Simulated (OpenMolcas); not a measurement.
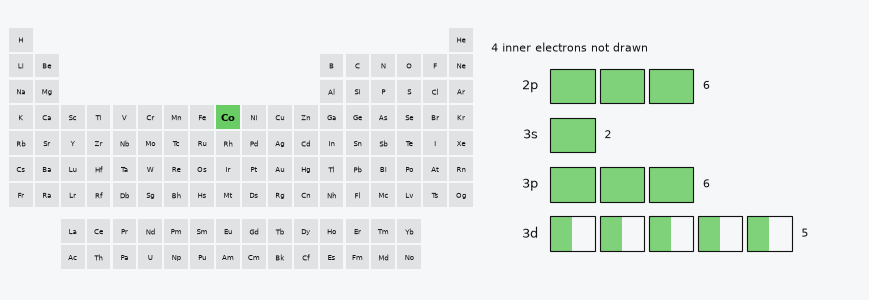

*Left, the place of cobalt in the periodic table; right, the outer shells of the leading configuration of the lowest level: a box for each of the 2l + 1 orbitals, shaded by the share of the shell that is filled, with the electron count at the right.*

## Multiconfigurational calculation: Co⁴⁺ (part 1 of 2)

Co⁴⁺, among 3 point charges of −3 e at 1.87 Å, trigonal planar (D3h), whose field is part of the energies. Computed at this level: state-averaged CASSCF, active space 5 electrons in the shell 3d, basis ANO-RCC-VDZP, DKH2 scalar Hamiltonian, spin-orbit coupling by RASSI with atomic mean-field integrals (OpenMolcas).

## The input
```
&GATEWAY
Coord
1

Co 0.0 0.0 0.0
Basis=ANO-RCC-VDZP
Group=NoSym
NoMove
AngMom=0.0 0.0 0.0
AMFI
XField
3 Angstrom 0
1.870000 0.000000 0.000000 -3.000000
-0.935000 1.619468 0.000000 -3.000000
-0.935000 -1.619468 0.000000 -3.000000
&SEWARD
&RASSCF
FileOrb=start.orb
Symmetry=1
Spin=6
nActEl=5 0 0
Inactive=9
Ras2=5
CIRoot=1 1 1
SDav=1
CIMx=300
Iter=120 100
PrWF=0.3
OrbListing=Nothing
MaxOrb=0
>>> COPY $Project.JobIph JOB001
&RASSCF
FileOrb=start.orb
Symmetry=1
Spin=4
nActEl=5 0 0
Inactive=9
Ras2=5
CIRoot=24 24 1
SDav=24
CIMx=300
Iter=120 100
PrWF=0.3
OrbListing=Nothing
MaxOrb=0
>>> COPY $Project.JobIph JOB002
&RASSCF
FileOrb=start.orb
Symmetry=1
Spin=2
nActEl=5 0 0
Inactive=9
Ras2=5
CIRoot=75 75 1
SDav=75
CIMx=300
Iter=120 100
PrWF=0.3
OrbListing=Nothing
MaxOrb=0
>>> COPY $Project.JobIph JOB003
&RASSI
NrOfJobIphs=3 1 24 75
1
1 2 3 4 5 6 7 8 9 10 11 12 13 14 15 16 17 18 19 20 21 22 23 24
1 2 3 4 5 6 7 8 9 10 11 12 13 14 15 16 17 18 19 20 21 22 23 24 25 26 27
28 29 30 31 32 33 34 35 36 37 38 39 40 41 42 43 44 45 46 47 48 49 50 51
52 53 54 55 56 57 58 59 60 61 62 63 64 65 66 67 68 69 70 71 72 73 74 75
IphNames
JOB001
JOB002
JOB003
EJob
SpinOrbit
DIPRint=1.0
SOCoupling=1000.0
Subsets=2
Property=9
'ANGMOM' 1 'ANGMOM' 2 'ANGMOM' 3 'MLTPL  1' 1 'MLTPL  1' 2 'MLTPL  1' 3
'AMFI' 1 'AMFI' 2 'AMFI' 3
SOProperty=3
'ANGMOM' 1 'ANGMOM' 2 'ANGMOM' 3
```

The file start.orb holds starting orbitals from an earlier step. A driver script formed the levels outside the program, from RASSI's spin-orbit matrix and the active-space energies, averaged over the components of each term or state.

Hardware: 1 thread of Intel Xeon @ 2.50GHz (Skylake/Cascade Lake), 128 GiB of memory available, shared host.

Run as:
```bash
OMP_NUM_THREADS=1 MOLCAS_MEM=1689 MOLCAS_PROJECT=a pymolcas a.inp > a.log  # once for each step of the input, in one work folder
```

## Log (extracts)
```
--- SEWARD ---
Basis set label: CO.ANO-RCC...5S4P2D1F.

      Electronic valence basis set:
      ------------------
      Associated Effective Charge  27.000000 au
      Associated Actual Charge     27.000000 au
      Nuclear Model: Point charge

      Shell  nPrim  nBasis  Cartesian Spherical Contaminant
         s      21       5        X
         p      15       4        X
         d      10       2                 X
         f       6       1                 X
                  Relativistic Douglas-Kroll-Hess integrals:
                    - DKH order of Hamiltonian: 2
                    - DKH order of Properties : 0
                  Atomic mean-field integrals
--- RASSCF ---
Wave function specifications:
      -----------------------------

      Number of closed shell electrons          18
      Number of electrons in active shells       5
      Max number of holes in RAS1 space          0
      Max nr of electrons in RAS3 space          0
      Number of inactive orbitals                9
      Number of active orbitals                  5
      Number of secondary orbitals              20
      Spin quantum number                      2.5
      State symmetry                             1
Orbital specifications:
      -----------------------

      Symmetry species                           1
                                                 a
      Frozen orbitals                            0
      Inactive orbitals                          9
      Active orbitals                            5
      RAS1 orbitals                              0
      RAS2 orbitals                              5
      RAS3 orbitals                              0
      Secondary orbitals                        20
      Deleted orbitals                           0
      Number of basis functions                 34
      Number of CSFs                             1
      Number of root(s) required                 1
      Iter CI   SX   CI       RASSCF       Energy    max ROT     max BLB   max BLB  Level Ln srch  Step   QN
          iter iter root      energy       change     param      element    value   shift minimum  type update
 Nr of preliminary CI iterations:   1
      Total energies have been shifted. Add                -1000.00 au
        1   1    7    1  -397.46089300    0.00E+00  -2.30E-01*   7  20 1 -7.39E-01*  0.00   0.00    SX    NO
        2   1    8    1  -398.20041016   -7.40E-01* -3.40E-02    9  22 1  3.32E-01*  0.03   0.00    SX    NO
        3   1    7    1  -398.22621644   -2.58E-02* -2.73E-02    7  20 1 -5.87E-02*  0.00   0.00    SX    NO
        4   1    7    1  -398.22972699   -3.51E-03* -1.34E-02    9  22 1  4.35E-02*  0.00   0.00    SX    NO
        5   1    7    1  -398.23065402   -9.27E-04*  4.81E-03    7  20 1 -2.23E-02*  0.00   0.64    QN   YES
        6   1    6    1  -398.23107386   -4.20E-04* -2.04E-04    8  21 1 -4.87E-04*  0.00   1.03    QN   YES
        7   1    5    1  -398.23107431   -4.49E-07*  1.28E-04   12  16 1 -7.72E-05   0.00   0.98    QN   YES
        8   1    4    1  -398.23107432   -5.63E-09  -5.37E-05   12  16 1  5.74E-05   0.00   0.63    QN   YES
      Convergence after  8 iterations
        9   1    4    1  -398.23107432   -3.86E-09  -5.37E-05    7  14 1  6.38E-06   0.00   0.63    QN   YES
      Natural orbitals and occupation numbers for root  1
      sym 1:   1.000000   1.000000   1.000000   1.000000   1.000000
::    RASSCF root number  1 Total energy:  -1398.23107432
--- RASSCF ---
Wave function specifications:
      -----------------------------

      Number of closed shell electrons          18
      Number of electrons in active shells       5
      Max number of holes in RAS1 space          0
      Max nr of electrons in RAS3 space          0
      Number of inactive orbitals                9
      Number of active orbitals                  5
      Number of secondary orbitals              20
      Spin quantum number                      1.5
      State symmetry                             1
Orbital specifications:
      -----------------------

      Symmetry species                           1
                                                 a
      Frozen orbitals                            0
      Inactive orbitals                          9
      Active orbitals                            5
      RAS1 orbitals                              0
      RAS2 orbitals                              5
      RAS3 orbitals                              0
      Secondary orbitals                        20
      Deleted orbitals                           0
      Number of basis functions                 34
      Number of CSFs                            24
      Number of root(s) required                24
      Iter CI   SX   CI       RASSCF       Energy    max ROT     max BLB   max BLB  Level Ln srch  Step   QN
          iter iter root      energy       change     param      element    value   shift minimum  type update
 Nr of preliminary CI iterations:   1
      Total energies have been shifted. Add                -1000.00 au
        1   1    7    0  -397.98640510    0.00E+00   1.49E-02   10  23 1 -2.54E-02*  0.00   0.00    SX    NO
        2   1    7    0  -397.98754420   -1.14E-03* -5.76E-03    8  21 1 -2.16E-02*  0.00   0.00    SX    NO
        3   1    7    0  -397.98773389   -1.90E-04* -3.42E-03    9  20 1  9.59E-03*  0.00   0.00    SX    NO
        4   1    7    0  -397.98778810   -5.42E-05* -1.85E-03    9  20 1 -5.48E-03*  0.00   0.00    SX    NO
        5   1    6    0  -397.98780449   -1.64E-05* -6.56E-04    9  20 1  2.98E-03*  0.00   0.65    QN   YES
        6   1    4    0  -397.98781150   -7.01E-06*  1.54E-05   12  16 1  9.11E-06   0.00   1.00    QN   YES
        7   1    4    0  -397.98781150   -8.39E-11  -6.09E-06   12  16 1 -5.91E-06   0.00   0.64    QN   YES
      Convergence after  7 iterations
        8   1    4    0  -397.98781150   -4.77E-11  -6.09E-06    8  10 1  1.96E-07   0.00   0.64    QN   YES
      Natural orbitals and occupation numbers for root  1
      sym 1:   0.719064   1.280936   1.000000   1.280936   0.719064
      Natural orbitals and occupation numbers for root  2
      sym 1:   0.718989   1.281012   1.000000   1.281011   0.718988
      Natural orbitals and occupation numbers for root  3
      sym 1:   1.000000   1.000000   1.465430   1.000000   0.534570
::    RASSCF root number  1 Total energy:  -1398.05178096
::    RASSCF root number  2 Total energy:  -1398.05174889
::    RASSCF root number  3 Total energy:  -1398.05123498
::    RASSCF root number  4 Total energy:  -1398.05123497
::    RASSCF root number  5 Total energy:  -1398.04536498
::    RASSCF root number  6 Total energy:  -1398.04536498
::    RASSCF root number  7 Total energy:  -1398.04093852
::    RASSCF root number  8 Total energy:  -1398.03636336
::    RASSCF root number  9 Total energy:  -1398.03636336
::    RASSCF root number 10 Total energy:  -1398.03087931
::    RASSCF root number 11 Total energy:  -1398.03087931
::    RASSCF root number 12 Total energy:  -1398.00783263
::    RASSCF root number 13 Total energy:  -1398.00783263
::    RASSCF root number 14 Total energy:  -1398.00691725
::    RASSCF root number 15 Total energy:  -1397.98936949
::    RASSCF root number 16 Total energy:  -1397.97830147
::    RASSCF root number 17 Total energy:  -1397.97830146
::    RASSCF root number 18 Total energy:  -1397.91054131
::    RASSCF root number 19 Total energy:  -1397.89747020
::    RASSCF root number 20 Total energy:  -1397.89747019
::    RASSCF root number 21 Total energy:  -1397.89472808
::    RASSCF root number 22 Total energy:  -1397.89471780
::    RASSCF root number 23 Total energy:  -1397.88591988
::    RASSCF root number 24 Total energy:  -1397.88591988
--- RASSCF ---
Wave function specifications:
      -----------------------------

      Number of closed shell electrons          18
      Number of electrons in active shells       5
      Max number of holes in RAS1 space          0
      Max nr of electrons in RAS3 space          0
      Number of inactive orbitals                9
      Number of active orbitals                  5
      Number of secondary orbitals              20
      Spin quantum number                      0.5
      State symmetry                             1
Orbital specifications:
      -----------------------

      Symmetry species                           1
                                                 a
      Frozen orbitals                            0
      Inactive orbitals                          9
      Active orbitals                            5
      RAS1 orbitals                              0
      RAS2 orbitals                              5
      RAS3 orbitals                              0
      Secondary orbitals                        20
      Deleted orbitals                           0
      Number of basis functions                 34
      Number of CSFs                            75
      Number of root(s) required                75
      Iter CI   SX   CI       RASSCF       Energy    max ROT     max BLB   max BLB  Level Ln srch  Step   QN
          iter iter root      energy       change     param      element    value   shift minimum  type update
 Nr of preliminary CI iterations:   1
      Total energies have been shifted. Add                -1000.00 au
        1   1    7    0  -397.84270437    0.00E+00  -8.66E-03   14  27 1 -1.55E-02*  0.00   0.00    SX    NO
        2   1    7    0  -397.84312412   -4.20E-04*  3.26E-03    9  20 1 -1.32E-02*  0.00   0.00    SX    NO
        3   1    7    0  -397.84319282   -6.87E-05*  1.95E-03    9  20 1  5.78E-03*  0.00   0.00    SX    NO
        4   1    6    0  -397.84321245   -1.96E-05* -1.05E-03    9  20 1 -3.32E-03*  0.00   0.00    SX    NO
        5   1    6    0  -397.84321834   -5.89E-06* -3.72E-04    8  21 1  1.80E-03*  0.00   0.65    QN   YES
        6   1    3    0  -397.84322085   -2.51E-06*  3.18E-06   12  16 1  1.90E-06   0.00   1.00    QN   YES
        7   1    3    0  -397.84322085   -6.82E-12  -1.15E-06   12  16 1 -1.06E-06   0.00   0.60    QN   YES
      Convergence after  7 iterations
        8   1    3    0  -397.84322085   -3.87E-12  -1.15E-06    7  22 1 -8.43E-08   0.00   0.60    QN   YES
      Natural orbitals and occupation numbers for root  1
      sym 1:   1.134577   1.109185   0.810830   0.810830   1.134577
      Natural orbitals and occupation numbers for root  2
      sym 1:   0.792048   1.192701   1.060073   0.815962   1.139216
      Natural orbitals and occupation numbers for root  3
      sym 1:   1.139216   1.060080   0.792120   0.815883   1.192701
::    RASSCF root number  1 Total energy:  -1397.96603045
::    RASSCF root number  2 Total energy:  -1397.96582237
::    RASSCF root number  3 Total energy:  -1397.96582237
::    RASSCF root number  4 Total energy:  -1397.96568579
::    RASSCF root number  5 Total energy:  -1397.96568579
::    RASSCF root number  6 Total energy:  -1397.96545031
::    RASSCF root number  7 Total energy:  -1397.96542731
::    RASSCF root number  8 Total energy:  -1397.96366580
::    RASSCF root number  9 Total energy:  -1397.96366580
::    RASSCF root number 10 Total energy:  -1397.95892512
::    RASSCF root number 11 Total energy:  -1397.95892512
::    RASSCF root number 12 Total energy:  -1397.95693311
::    RASSCF root number 13 Total energy:  -1397.95693308
::    RASSCF root number 14 Total energy:  -1397.93566505
::    RASSCF root number 15 Total energy:  -1397.93566504
::    RASSCF root number 16 Total energy:  -1397.93217065
::    RASSCF root number 17 Total energy:  -1397.93210378
::    RASSCF root number 18 Total energy:  -1397.93032785
::    RASSCF root number 19 Total energy:  -1397.93029388
::    RASSCF root number 20 Total energy:  -1397.93029387
::    RASSCF root number 21 Total energy:  -1397.92607267
::    RASSCF root number 22 Total energy:  -1397.92526382
::    RASSCF root number 23 Total energy:  -1397.92526382
::    RASSCF root number 24 Total energy:  -1397.92322157
::    RASSCF root number 25 Total energy:  -1397.92322157
::    RASSCF root number 26 Total energy:  -1397.92262701
::    RASSCF root number 27 Total energy:  -1397.92262701
::    RASSCF root number 28 Total energy:  -1397.91697656
::    RASSCF root number 29 Total energy:  -1397.91695193
::    RASSCF root number 30 Total energy:  -1397.90974236
```

(Continued in part 2.) Outcome of the run: converged.

The OpenMolcas run behind this took 38 s on one thread of Intel Xeon Platinum 8259CL (Skylake/Cascade Lake). The machine was shared, so the time is rough.
